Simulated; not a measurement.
# Single-point calculation of Ti$_{20}$H$_{4}$C

- system: Ti$_{20}$H$_{4}$C (slab, 25 atoms in the cell)
- method: DFT PBE+D3(BJ), scalar-relativistic, plane waves, PAW, no spin polarisation

The structure derives from an entry of the Crystallography Open Database. It belongs to a series of runs on one base structure; here: CH4 at a bridge Ti-Ti site, density for the difference. Figures and captions count atoms from 1; the log counts them from 0 in places.

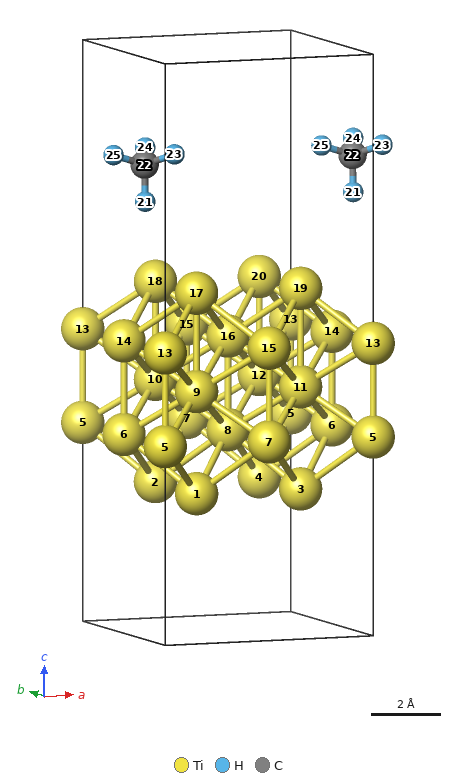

The structure as given in the input (ball-and-stick view of the cell of the calculation, with the vacuum cut short, seen slightly off an axis; atoms are numbered from 1 in the order of the input). An atom can appear more than once, as a periodic image.

Results in brief

- outcome: converged
- electrons treated: 248
- free energy: −50307.4099 eV
- work function, top face: 3.20 eV
- work function, bottom face: 3.30 eV
- Fermi energy: 1.256 eV
- gap on the k-point mesh: none (metallic)
- work function (upper face): 3.20 eV
- largest force (length of the vector): 0.666 eV/Å
- hardware: 4 threads of Arm Neoverse V1, 24 GiB of memory available, shared host
- wall time: 3.2 min (CPU time 12 min)
- peak memory: 6.5 GiB

Input
```yaml
crystal:
  lattice:
    - [6.564, 0.0, 0.0]
    - [0.0, 6.564, 0.0]
    - [0.0, 0.0, 30.7736999405]
  atoms:
    - { symbol: Ti, position: [0.25, 0.25, 0.3249528012] }
    - { symbol: Ti, position: [0.25, 0.75, 0.3249528012] }
    - { symbol: Ti, position: [0.75, 0.25, 0.3249528012] }
    - { symbol: Ti, position: [0.75, 0.75, 0.3249528012] }
    - { symbol: Ti, position: [0.0, 0.0, 0.3782775554] }
    - { symbol: Ti, position: [0.0, 0.5, 0.3782775554] }
    - { symbol: Ti, position: [0.5, 0.0, 0.3782775554] }
    - { symbol: Ti, position: [0.5, 0.5, 0.3782775554] }
    - { symbol: Ti, position: [0.2499899918, 0.2499962692, 0.423033302] }
    - { symbol: Ti, position: [0.2501272132, 0.7499913814, 0.4230469101] }
    - { symbol: Ti, position: [0.7500182303, 0.2499961875, 0.4230322642] }
    - { symbol: Ti, position: [0.7498824278, 0.749991367, 0.4230483318] }
    - { symbol: Ti, position: [-1.26198e-05, 3.92686e-05, 0.4681620459] }
    - { symbol: Ti, position: [-1.24939e-05, 0.4999341973, 0.4681629019] }
    - { symbol: Ti, position: [0.500026763, 0.0003115888, 0.4681676758] }
    - { symbol: Ti, position: [0.500026737, 0.4996649948, 0.4681681645] }
    - { symbol: Ti, position: [0.2496443685, 0.2499752265, 0.5174126504] }
    - { symbol: Ti, position: [0.2503132525, 0.7499770844, 0.517204261] }
    - { symbol: Ti, position: [0.7504205021, 0.2499764772, 0.5174487211] }
    - { symbol: Ti, position: [0.7496997478, 0.7499788153, 0.5172206194] }
    - { symbol: H, position: [0.003723344, 0.252537482, 0.6075193332] }
    - { symbol: C, position: [1.54134e-05, 0.2503911269, 0.6432293018] }
    - { symbol: H, position: [0.0934441979, 0.123898258, 0.6551197128] }
    - { symbol: H, position: [0.0599947112, 0.3946940855, 0.6556927144] }
    - { symbol: H, position: [0.8425470973, 0.2303501968, 0.6542092811] }
basis:
  ecutwfc: 600.0
  fft_grid_basis: typed
kpoints:
  mp_grid: { grid: [4, 4, 1] }
hamiltonian:
  xc: pbe
  dispersion: d3bj
  pseudopotentials: { kind: paw }
scf:
  occupations: { method: gaussian, width: 0.1 }
output:
  forces: true
  eigenvalues: true
  write_density: true
  volumetric_format: npy
  bader: true
efield:
  axis: 3
  dipole_correction: true
  ramp_width: 0.04
checkpoint:
  read: start.run
  write: ck
  compress: false
  write_wavefunctions: false
  write_every: 100000
```

Launched with:
```bash
dft run input.yaml --threads 4 --pin off --max-ram 8847MiB --backend cpu --events-out ev --progress --plain --runs-dir out
```

The program's output
```
Engine: dft, aarch64-unknown-linux-gnu
Pseudopotentials: kind: paw
Pseudopotential: Ti, paw, valence charge 12, recommended cutoff 420 eV (normal), Ti.paw
Pseudopotential: H, paw, valence charge 1, recommended cutoff 420 eV (normal), H.paw
Pseudopotential: C, paw, valence charge 4, recommended cutoff 420 eV (normal), C.paw
Functional definition: PBE
  parameter kappa = 0.804
  parameter beta = 0.06672455060314922
  exchange = pbe_x(kappa = kappa, mu = beta*pi^2/3)
  correlation = pbe_c(beta = beta)
Crystal: 25 atoms, lattice volume = 1325.919 Å³
Basis set: ecut = 600 eV, 44283 PW (Γ), exchange–correlation on 108×108×500 points (8 copies of the dense FFT grid, shifted against one another)
Bands: 149, of which v1, the nominal top of the filled ones, is band 124 counted from 1 (123 counted from 0)
Symmetry: 1 space group operations
Space group: P1 (ITA 1), of the structure as read, at distance tolerance 1.1e-4 Å
k-points: 10 of 16 (time reversal used)
Non-local potential: Ti, projectors of the file, l = 0: 3, l = 1: 2, l = 2: 3, l = 3: 1
Non-local potential: H, projectors of the file, l = 0: 2, l = 1: 1
Non-local potential: C, projectors of the file, l = 0: 2, l = 1: 2, l = 2: 1
PAW form: soft (Blöchl's): semilocal exchange-correlation on the pseudo side does not see the compensation charge
PAW one-centre angular grid: Ti, 590 points (default); XC on 64 Gauss nodes
PAW one-centre angular grid: H, 110 points (default); XC on 64 Gauss nodes
PAW one-centre angular grid: C, 110 points (default); XC on 64 Gauss nodes
Initial density: read from a saved state, or passed on in memory by an earlier SCF of this step, an earlier step, the calling program or the single point that the run made first
Stability of the state it starts from, as read at its close in the unpolarized treatment: not read negative (Ritz values of 1 − χ₀K, real part plus size of imaginary part, from 1.0 to 1.0, by its mixing steps under no symmetry)
Initial wavefunctions: pseudopotential atomic-orbital guess
Functional: x = pbe(κ = 0.804, μ = 0.2195149727645171), c = pbe(β = 0.06672455060314922)
iter 1 solved again at ethr=2.45e-6 eV; its pass at ethr=3.10e-3 eV (dr2=6.07e-3 eV) is discarded
SCF iter   1: F=—  HF=-50307.409799 eV  |F-HF|=—  |Δ(HF+E_count)|=         —  Δρ=2.35e-6  dr2=1.37e-7  ethr=2.45e-6  p=0.025 e·Å  D=3.43e-3 V/Å  ΔV_dip=-0.11 eV  dr2_dipole=3.85e-9  V_vac-E_F(+/−)=3.20/3.30 eV  ⟨swp⟩=5.0  Hψ=11182  notcnv=0
efield: sawtooth ramp at fractional position 0.9800 (handed on by an earlier solve), width 0.0400; the density the first Hamiltonian is built on has a dipole p = 0.025 e·Å; the dipole correction subtracts the counter field D = 3.43e-3 V/Å, which shifts the + side's vacuum level by -0.11 eV against the − side's; the planar-averaged density in the ramp window peaks in size at 2.8e-7 e/Å³
eigensolver tolerance schedule: the retry pair's looser diagonalisation over-reported the residual by 44376.61 of it (diagonalisation noise at an unbounded share of the residual, at the tolerance the schedule requests for it); recorded, not acted on — ethr = c·dr2/N_el stays at c = 1.0e-1
preconditioner: auto → LDOS  [metal: Δε(μ)=0.030 eV  Ē_g=2.727 eV  σ=0.100 eV  W_gap=0.17  n_scr=176 (ndim 8)  ℏωp=9.6 eV  f_vac=0.646  D(μ)=24.33/eV (n_scr^D=120)  β→1.0]
SCF iter   2: F=—  HF=-50307.409941 eV  |F-HF|=—  |Δ(HF+E_count)|=   1.42e-4  Δρ=3.80e-6  dr2=3.86e-7  ethr=5.52e-11  p=0.025 e·Å  D=3.44e-3 V/Å  ΔV_dip=-0.11 eV  dr2_dipole=3.30e-8  V_vac-E_F(+/−)=3.19/3.30 eV  ⟨swp⟩=5.2  Hψ=4119  notcnv=0
SCF iter   3: F=-50307.409941 eV  HF=-50307.409941 eV  |F-HF|=2.95e-8  |Δ(HF+E_count)|=   1.22e-8  Δρ=1.13e-6  dr2=3.77e-8  ethr=4.03e-11  p=0.025 e·Å  D=3.43e-3 V/Å  ΔV_dip=-0.11 eV  dr2_dipole=2.00e-9  V_vac-E_F(+/−)=3.20/3.30 eV  ⟨swp⟩=16.1  Hψ=5552  notcnv=0
SCF 1 converged in 3 iterations: F = -50307.409941 eV  dr2 = 3.77e-8
  greatest PAW one-centre occupation: 0.999 electrons in one spin orbital (limit 2), on the Ti atom at site 5 (counted from 0), in its partial waves of l = 0
SCF converged after 3 iterations
Free energy (F): -50307.409941 eV
Harris-Foulkes:  -50307.409941 eV  (|F-HF|=2.95e-8)
Internal energy: -50307.288280 eV  (E = F + TS)
E sigma→0 (E₀):  -50307.349111 eV
Entropy (-TS):   -0.121661 eV (-4.866 meV/atom)
Fermi energy:    1.255685 eV
Dipole field:    D = 0.003412 V/Å  (p = 0.024998 e·Å, saw-weighted, corrected)
Work function:   Φ+ = 3.1955 eV   Φ− = 3.3005 eV
Levels:          The Fermi level and band energies are counted from a zero that moves with the ramp; work functions are not
--- Per-component energies (eV) ---
  E_band       = -6067.189426
  E_kinetic    = 5600.034873
  E_local      = -379119.489285  (includes V_loc(G=0)·N_el)
  E_nonlocal   = 212.114155
  E_hartree    = 186607.636604
  E_xc         = -2026.021416
  E_vxc        = -2534.532359  (∫ρ·V_xc dr)
  E_paw        = -21062.669827  (= ΣΔE_a)
  E_vpaw       = -3442.520709  (= ΣTr[D̂ρ^β])
  E_aug_tail   = 0.000217  (compensation charges beyond the density's cutoff)
  E_efield     = 0.000043  (sawtooth field / dipole correction)
  E_vefield    = 1.836326  (∫n·V_field dr)
  E_ewald      = 159490.173353
  E_disp       = -9.066996  (pairwise vdW)
  E_smearing   = -0.121661  (= −TS)
  E_closure    = 0.000000  (closes the sum)
  Σ components = -50307.409941   (vs F -50307.409941, Δ=0.00e0)
--- Forces (eV/Å), atoms counted from 1 ---
  atom   1  Ti    -0.00111313    -0.00004112     0.66581437
  atom   2  Ti     0.00020691    -0.00002399     0.66363367
  atom   3  Ti     0.00122681    -0.00003780     0.66637571
  atom   4  Ti    -0.00014025    -0.00002177     0.66374046
  atom   5  Ti    -0.00005800    -0.00047369    -0.65475299
  atom   6  Ti    -0.00006075     0.00022945    -0.65477421
  atom   7  Ti     0.00018828     0.00478357    -0.65418074
  atom   8  Ti     0.00019013    -0.00505685    -0.65428743
  atom   9  Ti    -0.00130648    -0.00014629     0.00673124
  atom  10  Ti     0.00078261     0.00014001     0.00946436
  atom  11  Ti     0.00133748    -0.00014266     0.00698944
  atom  12  Ti    -0.00075220     0.00013562     0.00881289
  atom  13  Ti     0.00019911    -0.00399139     0.00548168
  atom  14  Ti     0.00019993     0.00396267     0.00557310
  atom  15  Ti    -0.00025976    -0.00128748     0.00519412
  atom  16  Ti    -0.00025137     0.00129439     0.00511356
  atom  17  Ti     0.00626582    -0.00018442    -0.01798189
  atom  18  Ti    -0.00701497     0.00003646     0.00606587
  atom  19  Ti    -0.00602010    -0.00014565    -0.02121393
  atom  20  Ti     0.00709744     0.00003198     0.00525127
  atom  21  H      0.00046515     0.00199904    -0.03098418
  atom  22  C      0.00332885     0.00104217     0.02207111
  atom  23  H     -0.00170547    -0.00142710    -0.01927443
  atom  24  H     -0.00219343    -0.00014172    -0.01905949
  atom  25  H     -0.00060920    -0.00053150    -0.01966715
  max |Σ_I F_I| component: 1.36e-4 eV/Å
--- Band table (eV; the first three rows and the last of 10) ---
  k-point 0: bands = ["-55.8409", "-55.8288", "-55.8288", "-55.8200", "-55.7344", "-55.7196", "-55.7185", "-55.7092", "-55.0812", "-55.0014", "-55.0014", "-54.9913", "-54.9302", "-54.8994", "-54.8994", "-54.8893", "-54.8787", "-54.8786", "-54.8681", "-54.7859", "-32.2160", "-32.2160", "-32.2000", "-32.1683", "-32.1362", "-32.1362", "-32.1316", "-32.1311", "-32.1274", "-32.1273", "-32.1014", "-32.0677", "-32.0621", "-32.0605", "-32.0591", "-32.0578", "-32.0120", "-32.0119", "-31.9872", "-31.9871", "-31.9312", "-31.9308", "-31.8928", "-31.8928", "-31.6414", "-31.6414", "-31.6126", "-31.6126", "-31.5484", "-31.5482", "-31.4454", "-31.4357", "-31.4183", "-31.4183", "-31.3977", "-31.2747", "-31.2746", "-31.2612", "-31.2265", "-31.2265", "-31.2205", "-31.2205", "-31.1418", "-31.1417", "-31.1409", "-31.1234", "-31.1233", "-31.1227", "-31.1227", "-31.0897", "-31.0897", "-31.0252", "-30.9550", "-30.9550", "-30.9402", "-30.9401", "-30.8497", "-30.8497", "-30.8368", "-30.8367", "-12.6164", "-5.0923", "-5.0227", "-5.0170", "-4.2729", "-2.9279", "-1.4081", "-1.4080", "-1.3997", "-1.3467", "-1.3466", "-1.2948", "-1.2948", "-1.1165", "-0.9552", "-0.8478", "-0.8438", "-0.8428", "-0.6939", "-0.5366", "-0.5358", "-0.4065", "-0.0064", "0.1143", "0.1990", "0.4586", "0.4586", "0.5135", "0.5138", "0.6436", "0.6436", "0.6458", "0.6460", "0.6597", "0.6626", "0.7458", "1.0517", "1.0518", "1.1181", "1.1350", "1.1380", "1.1839", "1.1843", "1.3409", "1.3410", "1.4828", "1.5210", "1.5212", "1.5447", "1.5464", "1.6310", "1.7504", "1.7505", "1.8208", "1.9876", "1.9877", "2.0496", "2.0519", "2.2114", "2.2118", "2.3407", "2.3408", "2.3912", "2.3913", "2.5524", "2.5525", "2.6037", "2.6179", "3.0235"]
  k-point 1: bands = ["-55.8391", "-55.8306", "-55.8275", "-55.8213", "-55.7323", "-55.7206", "-55.7184", "-55.7103", "-55.0717", "-55.0162", "-54.9999", "-54.9928", "-54.9287", "-54.9142", "-54.8979", "-54.8908", "-54.8771", "-54.8697", "-54.8517", "-54.7942", "-32.2128", "-32.2097", "-32.2017", "-32.1775", "-32.1324", "-32.1294", "-32.1258", "-32.1246", "-32.1163", "-32.1057", "-32.1050", "-32.0860", "-32.0587", "-32.0544", "-32.0407", "-32.0303", "-32.0279", "-32.0082", "-32.0074", "-31.9907", "-31.9500", "-31.9256", "-31.9162", "-31.8983", "-31.6496", "-31.6361", "-31.6275", "-31.5810", "-31.5286", "-31.5284", "-31.5160", "-31.4305", "-31.3997", "-31.3958", "-31.3564", "-31.3533", "-31.3374", "-31.2729", "-31.2698", "-31.2514", "-31.2179", "-31.1582", "-31.1566", "-31.1440", "-31.1429", "-31.1338", "-31.1335", "-31.1281", "-31.1100", "-31.0223", "-31.0165", "-30.9977", "-30.9596", "-30.9469", "-30.9435", "-30.9276", "-30.8708", "-30.8706", "-30.8582", "-30.8480", "-12.6161", "-5.0899", "-5.0251", "-5.0210", "-4.0160", "-2.7159", "-2.2806", "-1.5438", "-1.2685", "-1.2151", "-1.1555", "-1.0943", "-1.0864", "-0.9862", "-0.9027", "-0.8060", "-0.6943", "-0.6423", "-0.5771", "-0.5725", "-0.3612", "-0.3149", "0.0794", "0.0825", "0.2101", "0.2488", "0.2645", "0.3378", "0.3966", "0.5357", "0.5372", "0.5557", "0.5823", "0.7528", "0.7854", "0.9019", "0.9106", "0.9159", "1.0091", "1.0324", "1.0456", "1.0604", "1.2304", "1.4050", "1.4181", "1.4316", "1.4383", "1.4620", "1.5470", "1.5949", "1.6224", "1.6614", "1.7716", "1.8671", "1.9524", "1.9594", "2.0813", "2.1221", "2.1293", "2.1299", "2.2142", "2.3304", "2.3404", "2.3513", "2.4411", "2.4739", "2.4946", "2.5250", "2.7171"]
  k-point 2: bands = ["-55.8349", "-55.8348", "-55.8244", "-55.8243", "-55.7289", "-55.7240", "-55.7168", "-55.7119", "-55.0465", "-55.0464", "-54.9963", "-54.9963", "-54.9242", "-54.9240", "-54.8944", "-54.8943", "-54.8737", "-54.8731", "-54.8181", "-54.8174", "-32.2066", "-32.2064", "-32.1944", "-32.1942", "-32.1265", "-32.1264", "-32.1199", "-32.1150", "-32.1096", "-32.1049", "-32.0739", "-32.0735", "-32.0557", "-32.0555", "-32.0550", "-32.0505", "-31.9994", "-31.9993", "-31.9966", "-31.9949", "-31.9723", "-31.9708", "-31.9144", "-31.9093", "-31.6571", "-31.6563", "-31.5856", "-31.5852", "-31.5098", "-31.5097", "-31.4794", "-31.4782", "-31.4312", "-31.4301", "-31.3464", "-31.3461", "-31.3212", "-31.3211", "-31.2867", "-31.2860", "-31.1938", "-31.1926", "-31.1547", "-31.1545", "-31.1456", "-31.1451", "-31.1188", "-31.1185", "-31.0329", "-31.0321", "-30.9618", "-30.9615", "-30.9309", "-30.9298", "-30.9200", "-30.9192", "-30.9152", "-30.9144", "-30.8815", "-30.8805", "-12.6157", "-5.0876", "-5.0313", "-5.0210", "-3.2961", "-3.2934", "-2.1601", "-2.1541", "-1.0748", "-1.0702", "-0.8956", "-0.8955", "-0.8465", "-0.8457", "-0.7168", "-0.7140", "-0.5226", "-0.5216", "-0.4715", "-0.4699", "-0.3063", "-0.3052", "-0.2437", "-0.2420", "0.1563", "0.1588", "0.3985", "0.3994", "0.4337", "0.4361", "0.5245", "0.5266", "0.5456", "0.5498", "0.5613", "0.5628", "0.9100", "0.9103", "1.0499", "1.0510", "1.0866", "1.0965", "1.1837", "1.1849", "1.3430", "1.3562", "1.4864", "1.4885", "1.5858", "1.5866", "1.6306", "1.6402", "1.7693", "1.7768", "1.8439", "1.8468", "1.8642", "1.8661", "2.1320", "2.1346", "2.2994", "2.2998", "2.3570", "2.3615", "2.3852", "2.3954", "2.4666", "2.4738", "2.5072"]
  k-point 9: bands = ["-55.8297", "-55.8296", "-55.8296", "-55.8296", "-55.7236", "-55.7221", "-55.7183", "-55.7176", "-55.0235", "-55.0235", "-55.0229", "-55.0229", "-54.9163", "-54.9163", "-54.9156", "-54.9154", "-54.8376", "-54.8373", "-54.8370", "-54.8366", "-32.1988", "-32.1988", "-32.1986", "-32.1985", "-32.1116", "-32.1102", "-32.1065", "-32.1054", "-32.0687", "-32.0686", "-32.0686", "-32.0686", "-32.0622", "-32.0621", "-32.0621", "-32.0620", "-31.9962", "-31.9948", "-31.9943", "-31.9936", "-31.9786", "-31.9778", "-31.9770", "-31.9766", "-31.5582", "-31.5581", "-31.5581", "-31.5580", "-31.5180", "-31.5178", "-31.5178", "-31.5176", "-31.4693", "-31.4689", "-31.4678", "-31.4676", "-31.2427", "-31.2425", "-31.2421", "-31.2420", "-31.1855", "-31.1851", "-31.1850", "-31.1850", "-31.1279", "-31.1278", "-31.1278", "-31.1277", "-31.0075", "-31.0070", "-31.0070", "-31.0069", "-30.9809", "-30.9806", "-30.9806", "-30.9804", "-30.8437", "-30.8435", "-30.8435", "-30.8434", "-12.6151", "-5.0845", "-5.0342", "-5.0298", "-2.4482", "-2.4478", "-2.4476", "-2.4453", "-1.3521", "-1.3512", "-1.3512", "-1.3462", "-0.4187", "-0.4181", "-0.4179", "-0.4129", "-0.0868", "-0.0857", "-0.0849", "-0.0848", "-0.0841", "-0.0836", "-0.0827", "-0.0823", "0.1291", "0.1301", "0.1303", "0.1365", "0.2830", "0.2858", "0.2859", "0.2873", "0.6700", "0.6710", "0.6713", "0.6719", "0.7819", "0.7828", "0.7831", "0.7910", "0.9044", "0.9053", "0.9071", "0.9077", "1.0645", "1.0653", "1.0655", "1.0663", "1.5595", "1.5602", "1.5633", "1.5659", "1.5721", "1.5736", "1.5753", "1.5758", "1.9860", "1.9898", "1.9902", "1.9906", "2.0895", "2.0994", "2.1014", "2.1034", "2.1039", "2.1044", "2.1045", "2.1061", "2.2396"]
--- Bader charges: 25 sites ---
  site symbol  charge [e]  shift [e]
     0     Ti     -0.1186     0.0000
     1     Ti     -0.1183     0.0000
     2     Ti     -0.1187     0.0000
     3     Ti     -0.1184     0.0000
     4     Ti      0.0070     0.0000
     5     Ti      0.0070     0.0000
     6     Ti      0.0067     0.0000
     7     Ti      0.0067     0.0000
     8     Ti      0.1985     0.0000
     9     Ti      0.2008     0.0000
    10     Ti      0.1981     0.0000
    11     Ti      0.2005     0.0000
    12     Ti      0.0729     0.0000
    13     Ti      0.0730     0.0000
    14     Ti      0.0677     0.0000
    15     Ti      0.0678     0.0000
    16     Ti     -0.1388     0.0000
    17     Ti     -0.1558     0.0000
    18     Ti     -0.1377     0.0000
    19     Ti     -0.1553     0.0000
    20      H     -0.0205     0.0065
    21      C     -0.0676     0.0258
    22      H      0.0142     0.0064
    23      H      0.0146     0.0064
    24      H      0.0142     0.0064
  estimated error of the sums over rays = 6.7e-4 e
```

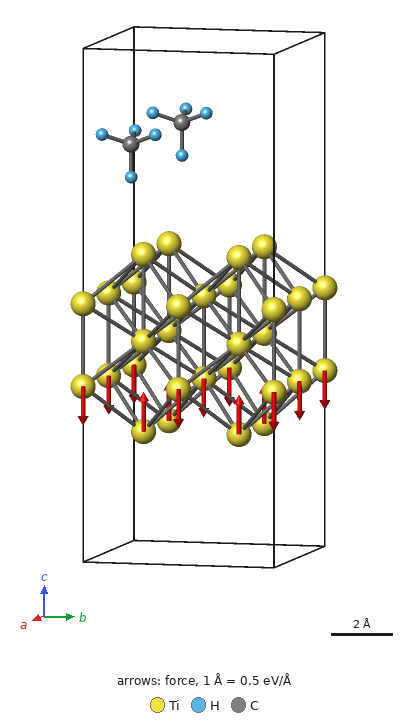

Forces on the atoms as red arrows (ball-and-stick view of the cell of the calculation, with the vacuum cut short, seen slightly off an axis); the smallest are left out. The largest act on Ti1, Ti3 (0.67 eV/Å); Ti2, Ti4 (0.66 eV/Å); Ti5, Ti6, Ti7, Ti8 (0.65 eV/Å). Atoms are counted from 1 in the order of the input and aren't labelled in the picture. The geometry is not a stationary point of this energy.
